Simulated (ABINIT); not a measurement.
## A GW run on PtSe2 (P-3m1) in ABINIT, with inputs changed

A base run on PtSe2 (P-3m1), then changed inputs.

Method: PBE and many-body steps on it, plane waves, in ABINIT 10.8.3.

## (1) The structure

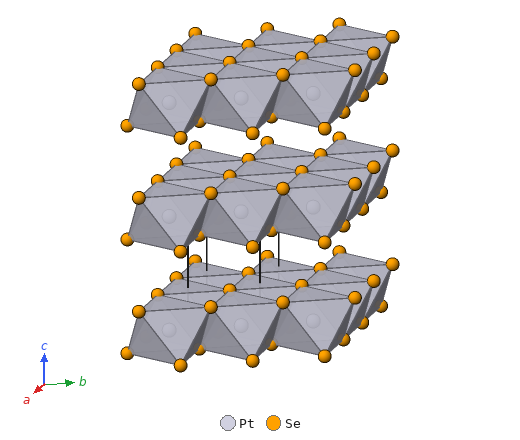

The starting structure, seen slightly off an axis (platinum light grey, selenium orange). 2×2×2 cells are drawn. Some periodic images of atoms are drawn too.

The cell and positions are those that the Materials Project relaxed with its own functionals (PBE, PBE+U or r2SCAN), kept fixed. Spin-orbit coupling is left out unless a step names it.

## (2) Screening, 3×3×2 mesh, 232 bands, screening to 190.5 eV

This step: ABINIT 10.8.3; RPA screening on PBE, plane waves, norm-conserving pseudopotentials.

The RPA dielectric matrix is built and inverted for each q.

The input, run.abi:

```
acell 3*1.0 Angstrom
rprim 
  3.717306547987 0.000000000003 0.000000000000
  -1.858653273996 3.219281904210 0.000000000000
  0.000000000000 0.000000000000 5.820074020000
ntypat 2
znucl 78 34
natom 3
typat 1 2 2
xred 
  0.000000000000 0.000000000000 0.000000000000
  0.666666666667 0.333333333333 0.774611840000
  0.333333333333 0.666666666667 0.225388160000
pp_dirpath "pseudos"
pseudos "Pt.upf, Se.upf"
ecut 39
ngkpt 3 3 2
nshiftk 1
shiftk 0 0 0
kptopt 1
chksymbreak 0
istwfk *1
occopt 1
irdwfk 1
optdriver 3
nband 232
ecuteps 7
inclvkb 2
awtr 1
symchi 1
indata_prefix "in"
outdata_prefix "out"
tmpdata_prefix "tmp"
```

Launch:

```console
OMP_NUM_THREADS=1 mpirun -n 8 abinit run.abi > log
```

Log:

```text
.Version 10.8.3 of ABINIT. v10.8.2 released Aug 2026.

 Symmetries : space group P-3 m 1 (#164); Bravais hP (primitive hexag.)
[... echo of the input left out ...]
== DATASET  1 ==================================================================
-   mpi_nproc: 8, omp_nthreads: 1 (-1 if OMP is not activated)

--- !DatasetInfo
iteration_state: {dtset: 1, }
dimensions: {natom: 3, nkpt: 6, mband: 232, nsppol: 1, nspinor: 1, nspden: 1, mpw: 5484, }
cutoff_energies: {ecut:  39.0, pawecutdg:  -1.0, }
electrons: {nelect:   5.00000000E+01, charge:   0.00000000E+00, occopt:   1.00000000E+00, tsmear:   1.00000000E-02, }

 SCREENING: Calculation of the susceptibility and dielectric matrices

 Based on a program developped by R.W. Godby, V. Olevano, G. Onida, and L. Reining.
 Incorporated in ABINIT by V. Olevano, G.-M. Rignanese, and M. Torrent.
.Using double precision arithmetic ; gwpc =  8

[... cell and pseudopotentials left out ...]
--------------------------------------------------------------------------------

 ==== K-mesh for the wavefunctions ====
 Number of points in the irreducible wedge :     6
[... list of points left out ...]
 Together with 12 symmetry operations and time-reversal symmetry
 yields    18 points in the full Brillouin Zone.

 ==== Q-mesh for the screening function ====
 Number of points in the irreducible wedge :     6
[... list of points left out ...]
 Together with 12 symmetry operations and time-reversal symmetry
 yields    18 points in the full Brillouin Zone.

 setmesh: FFT mesh size selected  =    25x   25x   45
          total number of points  =        28125

 vcoul_init : cutoff-mode = AUXILIARY_FUNCTION
 q-points for optical limit:   1
     1)      0.000010    0.000020    0.000030

- screening: taking advantage of time-reversal symmetry
- Maximum band index for partially occupied states nbvw = 25
- Remaining bands to be divided among processors   nbcw = 207
- Number of bands treated by each node ~25

 Number of electrons calculated from density =   50.0000; Expected =   50.0000
 average of density, n =  0.106379
 r_s =    1.3092
 omega_plasma =   31.4619 [eV]

 calculating chi0 at frequencies [eV] :
  1    0.000000E+00    0.000000E+00
  2    0.000000E+00    3.146186E+01

--------------------------------------------------------------------------------
  q-point number  1        q = ( 0.000000, 0.000000, 0.000000) [r.l.u.]
--------------------------------------------------------------------------------
[... chi0 elements left out ...]
 For q-point:  0.000010 0.000020 0.000030
  dielectric constant =  10.9342
  dielectric constant without local fields =  13.6249

  Average fulfillment of the sum rule on Im[epsilon] for q-point    1 :     80.73  [%]
[... wings left out ...]
  q-point number  2        q = ( 0.333333, 0.000000, 0.000000) [r.l.u.]
--------------------------------------------------------------------------------
[... chi0 elements left out ...]
  Average fulfillment of the sum rule on Im[epsilon] for q-point    2 :     86.08  [%]

 [... 4 further q-points ...]
```

The job ended after 92 s (8 MPI ranks of Intel Xeon Platinum 8259CL at 2.50GHz (Skylake/Cascade Lake), shared host; peak memory 2 GiB).

This step gave:

| Item | Value |
| --- | --- |
| ε∞ with local fields, on this mesh, along the program's q direction | 10.93 |
| the same without local fields | 13.62 |
| plasma frequency | 31.46 eV |
| plane waves in the screening matrix | 403 |

Local fields lower ε∞ by 20 %. On a Γ-centred mesh this coarse the value itself is usually too large, while a short band sum pulls it down.

## (3) Base

The self-energy is evaluated for the states that the input lists, and the levels follow from it, in one-shot runs by the linearised quasiparticle equation.

This step: G0W0 on PBE, plane waves, norm-conserving pseudopotentials.

Edit run.abi of step 2 so:

```diff
@@ -24,8 +24,19 @@
 irdwfk 1
-optdriver 3
+optdriver 4
 nband 232
+gwcalctyp 0
+ecutsigx 39
+symsigma 1
+nkptgw 3
+kptgw 
+  0.0000000000 0.0000000000 0.0000000000
+  0.3333333333 0.3333333333 0.0000000000
+  0.3333333333 0.0000000000 0.5000000000
+bdgw 
+  23 27
+  24 27
+  24 27
 ecuteps 7
-inclvkb 2
-awtr 1
-symchi 1
+irdscr 1
+ppmodel 1
 indata_prefix "in"
```

Log:

```text
.Version 10.8.3 of ABINIT. v10.8.2 released Aug 2026.

 Symmetries : space group P-3 m 1 (#164); Bravais hP (primitive hexag.)
[... echo of the input left out ...]
== DATASET  1 ==================================================================
-   mpi_nproc: 8, omp_nthreads: 1 (-1 if OMP is not activated)

--- !DatasetInfo
iteration_state: {dtset: 1, }
dimensions: {natom: 3, nkpt: 6, mband: 232, nsppol: 1, nspinor: 1, nspden: 1, mpw: 5484, }
cutoff_energies: {ecut:  39.0, pawecutdg:  -1.0, }
electrons: {nelect:   5.00000000E+01, charge:   0.00000000E+00, occopt:   1.00000000E+00, tsmear:   1.00000000E-02, }

 SIGMA: Calculation of the GW corrections

 Based on a program developped by R.W. Godby, V. Olevano, G. Onida, and L. Reining.
 Incorporated in ABINIT by V. Olevano, G.-M. Rignanese, and M. Torrent.
.Using double precision arithmetic ; gwpc =  8

[... cell and pseudopotentials left out ...]
--------------------------------------------------------------------------------

 ==== K-mesh for the wavefunctions ====
 Number of points in the irreducible wedge :     6
[... list of points left out ...]
 Together with 12 symmetry operations and time-reversal symmetry
 yields    18 points in the full Brillouin Zone.

 ==== Q-mesh for screening function ====
 Number of points in the irreducible wedge :     6
[... list of points left out ...]
 Together with 12 symmetry operations and time-reversal symmetry
 yields    18 points in the full Brillouin Zone.

 vcoul_init : cutoff-mode = AUXILIARY_FUNCTION
 q-points for optical limit:   1
     1)      0.000010    0.000020    0.000030
 setmesh: FFT mesh size selected  =    36x   36x   64
          total number of points  =        82944

 Number of electrons calculated from density =   50.0000; Expected =   50.0000
 average of density, n =  0.106379
 r_s =    1.3092
 omega_plasma =   31.4619 [eV]

 === KS Band Gaps ===
  >>>> For spin  1
   Minimum direct gap =   2.0970 [eV], located at k-point      :   0.3333  0.0000  0.5000
   Fundamental gap    =   0.7371 [eV], Top of valence bands at :   0.0000  0.0000  0.0000
                                       Bottom of conduction at :   0.3333  0.3333  0.0000
 SIGMA fundamental parameters:
 PLASMON POLE MODEL  1
 number of plane-waves for SigmaX                 5467
 number of plane-waves for SigmaC and W            403
 number of plane-waves for wavefunctions          5467
 number of bands                                   232
 number of independent spin polarizations            1
 number of spinorial components                      1
 number of k-points in IBZ                           6
 number of q-points in IBZ                           6
 number of symmetry operations                      12
 number of k-points in BZ                           18
 number of q-points in BZ                           18
 number of frequencies for dSigma/dE                 9
 frequency step for dSigma/dE [eV]                0.25
 number of omega for Sigma on real axis              0
 max omega for Sigma on real axis  [eV]           0.00
 zcut for avoiding poles [eV]                     0.10

 EPSILON^-1 parameters (SCR file):
 dimension of the eps^-1 matrix on file            403
 dimension of the eps^-1 matrix used               403
 number of plane-waves for wavefunctions          5467
 number of bands                                   232
 number of q-points in IBZ                           6
 number of frequencies                               2
 number of real frequencies                          1
 number of imag frequencies                          1

 matrix elements of self-energy operator (all in [eV])

 Perturbative Calculation

--- !SelfEnergy_ee
iteration_state: {dtset: 1, }
kpoint     : [   0.000,    0.000,    0.000, ]
spin       : 1
KS_gap     :    2.260
QP_gap     :    3.390
Delta_QP_KS:    1.129
data: !SigmaeeData |
     Band     E0 <VxcDFT>   SigX SigC(E0)      Z dSigC/dE  Sig(E)    E-E0       E
       23   5.425 -14.511 -17.413   1.416   0.799  -0.252 -15.698  -1.187   4.239
       24   5.425 -14.511 -17.413   1.416   0.799  -0.252 -15.698  -1.187   4.239
       25   5.965 -14.151 -16.488   0.912   0.797  -0.255 -15.286  -1.135   4.830
       26   8.226 -17.113 -14.453  -2.667   0.795  -0.258 -17.119  -0.006   8.220
       27   8.226 -17.113 -14.453  -2.667   0.795  -0.258 -17.119  -0.006   8.220

--- !SelfEnergy_ee
iteration_state: {dtset: 1, }
kpoint     : [   0.333,    0.333,    0.000, ]
spin       : 1
KS_gap     :    2.122
QP_gap     :    2.753
Delta_QP_KS:    0.631
data: !SigmaeeData |
     Band     E0 <VxcDFT>   SigX SigC(E0)      Z dSigC/dE  Sig(E)    E-E0       E
       24   4.581 -17.826 -21.513   3.092   0.787  -0.270 -18.294  -0.469   4.112
[...]
--- !SelfEnergy_ee
iteration_state: {dtset: 1, }
kpoint     : [   0.333,    0.000,    0.500, ]
spin       : 1
KS_gap     :    2.097
QP_gap     :    3.022
Delta_QP_KS:    0.925
data: !SigmaeeData |
     Band     E0 <VxcDFT>   SigX SigC(E0)      Z dSigC/dE  Sig(E)    E-E0       E
[...]
25   5.013 -15.351 -18.423   1.994   0.794  -0.260 -16.206  -0.855   4.158
       26   7.110 -16.854 -14.041  -2.726   0.797  -0.255 -16.785   0.069   7.180
       27   7.794 -16.632 -13.792  -2.832   0.795  -0.257 -16.626   0.005   7.800

== END DATASET(S) ==============================================================
================================================================================

 -outvars: echo values of variables after computation  --------
           etotal      0.0000000000E+00
            nband         232
             nkpt           6
          spgroup         164
 [... the other variables as echoed above ...]

 Calculation completed.
```

It took 38 s on 8 MPI ranks; peak memory 1.9 GiB; 5 min of CPU time.

Numbers from this step:

```
G0W0 gap on the points computed              : 2.035 eV
starting gap on the mesh                     : 0.7371 eV
k of the valence top                         : 0, 0, 0
k of the conduction bottom                   : 0.3333, 0.3333, 0
Z at the valence top                         : 0.797
Z at the conduction bottom                   : 0.798
least direct G0W0 gap on the computed points : 2.753 eV
```

The gap on the mesh goes from 0.74 eV to 2.04 eV, a correction of +1.30 eV.

## (4) Coulomb singularity

Edit run.abi of step 3 so:

```diff
@@ -41,2 +41,3 @@
 ppmodel 1
+gw_icutcoul 7
 indata_prefix "in"
```

Log:

```text
.Version 10.8.3 of ABINIT. v10.8.2 released Aug 2026.

 Symmetries : space group P-3 m 1 (#164); Bravais hP (primitive hexag.)
[... echo of the input left out ...]
== DATASET  1 ==================================================================
-   mpi_nproc: 8, omp_nthreads: 1 (-1 if OMP is not activated)

--- !DatasetInfo
iteration_state: {dtset: 1, }
dimensions: {natom: 3, nkpt: 6, mband: 232, nsppol: 1, nspinor: 1, nspden: 1, mpw: 5484, }
cutoff_energies: {ecut:  39.0, pawecutdg:  -1.0, }
electrons: {nelect:   5.00000000E+01, charge:   0.00000000E+00, occopt:   1.00000000E+00, tsmear:   1.00000000E-02, }

 SIGMA: Calculation of the GW corrections

 Based on a program developped by R.W. Godby, V. Olevano, G. Onida, and L. Reining.
 Incorporated in ABINIT by V. Olevano, G.-M. Rignanese, and M. Torrent.
.Using double precision arithmetic ; gwpc =  8

[... cell and pseudopotentials left out ...]
--------------------------------------------------------------------------------

 ==== K-mesh for the wavefunctions ====
 Number of points in the irreducible wedge :     6
[... list of points left out ...]
 Together with 12 symmetry operations and time-reversal symmetry
 yields    18 points in the full Brillouin Zone.

 ==== Q-mesh for screening function ====
 Number of points in the irreducible wedge :     6
[... list of points left out ...]
 Together with 12 symmetry operations and time-reversal symmetry
 yields    18 points in the full Brillouin Zone.

 vcoul_init : cutoff-mode = AUX_GB
 q-points for optical limit:   1
     1)      0.000010    0.000020    0.000030
 setmesh: FFT mesh size selected  =    36x   36x   64
          total number of points  =        82944

 Number of electrons calculated from density =   50.0000; Expected =   50.0000
[...]
number of plane-waves for wavefunctions          5467
 number of bands                                   232
 number of q-points in IBZ                           6
 number of frequencies                               2
 number of real frequencies                          1
 number of imag frequencies                          1

 matrix elements of self-energy operator (all in [eV])

 Perturbative Calculation

--- !SelfEnergy_ee
iteration_state: {dtset: 1, }
kpoint     : [   0.000,    0.000,    0.000, ]
spin       : 1
KS_gap     :    2.260
QP_gap     :    3.400
Delta_QP_KS:    1.139
data: !SigmaeeData |
     Band     E0 <VxcDFT>   SigX SigC(E0)      Z dSigC/dE  Sig(E)    E-E0       E
       23   5.425 -14.511 -17.601   1.501   0.796  -0.256 -15.776  -1.264   4.161
       24   5.425 -14.511 -17.601   1.501   0.796  -0.256 -15.776  -1.264   4.161
       25   5.965 -14.151 -16.675   0.997   0.794  -0.259 -15.363  -1.212   4.753
[...]
--- !SelfEnergy_ee
iteration_state: {dtset: 1, }
kpoint     : [   0.333,    0.333,    0.000, ]
spin       : 1
KS_gap     :    2.122
QP_gap     :    2.763
Delta_QP_KS:    0.642
data: !SigmaeeData |
     Band     E0 <VxcDFT>   SigX SigC(E0)      Z dSigC/dE  Sig(E)    E-E0       E
[...]
--- !SelfEnergy_ee
iteration_state: {dtset: 1, }
kpoint     : [   0.333,    0.000,    0.500, ]
spin       : 1
KS_gap     :    2.097
QP_gap     :    3.032
Delta_QP_KS:    0.935
data: !SigmaeeData |
     Band     E0 <VxcDFT>   SigX SigC(E0)      Z dSigC/dE  Sig(E)    E-E0       E
[...]
26   7.110 -16.854 -14.041  -2.811   0.794  -0.259 -16.852   0.002   7.112
       27   7.794 -16.632 -13.792  -2.918   0.793  -0.262 -16.694  -0.062   7.732

== END DATASET(S) ==============================================================
================================================================================

 -outvars: echo values of variables after computation  --------
           etotal      0.0000000000E+00
            nband         232
             nkpt           6
          spgroup         164
 [... the other variables as echoed above ...]

 Calculation completed.
```

It took 38 s on 8 MPI ranks; peak memory 1.9 GiB; 5 min of CPU time.

This step gave:

- G0W0 gap on the points computed: 2.044 eV
- starting gap on the mesh: 0.7371 eV
- k of the valence top: 0, 0, 0
- k of the conduction bottom: 0.3333, 0.3333, 0
- Z at the valence top: 0.794
- Z at the conduction bottom: 0.796
- least direct G0W0 gap on the computed points: 2.763 eV

Against G0W0 in ABINIT (3×3×2 mesh, 232 bands, screening to 190.5 eV, Godby-Needs plasmon pole), the gap moves by +0.009 eV.

## (5) Side by side

Times are wall times on 8 MPI ranks of Intel Xeon Platinum 8259CL at 2.50GHz (Skylake/Cascade Lake), shared host, good to a factor of about two. A run's time includes the screening step that it read.

```csv
run,mesh,bands,screening cutoff (eV),DFT gap (eV),gap on the mesh (eV),direct (eV),ε∞ used,time
base,3×3×2,232,190.5,0.737,2.035,2.753,10.93,2.2 min
Coulomb singularity,3×3×2,232,190.5,0.737,2.044,2.763,10.93,2.2 min
```

## (6) Outcome

```yaml
base: 2.035 eV
coulomb_singularity: 2.044 eV
known_limits: not at the basis limit; exchange with frozen shells missing; no spin polarisation; d states lean on the start; no spin-orbit coupling; coarse k mesh
```

**Reading.** Coulomb singularity: +0.009 eV against base (keys changed: gw_icutcoul). Bands and cutoff are finite, so the gap is not at the basis limit. The miss can reach some tenths of an eV and take either sign; the mesh is an error of its own. In the G0W0 runs levels were corrected at 3 k points alone, so a gap called «on the mesh» is the least over those, and an edge elsewhere would be missed. The 3×3×2 mesh is coarse for this cell, which bears on the long-range parts of exchange and screening. The norm-conserving file of at least one element keeps a d shell over frozen s and p shells of the same row. Exchange with those shells is missing from the self-energy, an error of 0.3 to 0.9 eV in cases checked, whose sign depends on which edge lies on those atoms. The runs have no spin polarisation. For a closed low-spin shell that is the natural state; where a d or f shell is open it is a constraint, and the gap is then not the crystal's own. With d states at the gap, one-shot GW leans hard on its start. The many-body steps are scalar-relativistic: spin-orbit coupling is not in them.

[Paths, hosts, dates, memory and timing lines, banners, echoed tables and standing remarks are left out of the program output.]

[Logs are printed without paths, hosts, clocks, repeated set-up lines and the standing remarks that a program may print on its own settings, such as how far it seeks lower states.]

[Runs of the session that timed out or met a known fault of the program may be left out.]

[Hosts, paths, dates, database ids (printed as entryN), source tags and the programs' standing remarks are cut or masked in the printed files.]

[G0W0 gaps are taken among the corrected bands and points alone; a level outside them can change the order at an edge.]

[Where the unnamed code stands beside ABINIT at settings called matched, ABINIT's density can come from a denser mesh and the files from another edition; pairs whose starting gaps differed by over 0.03 eV were left out, so agreement reads better than it is.]
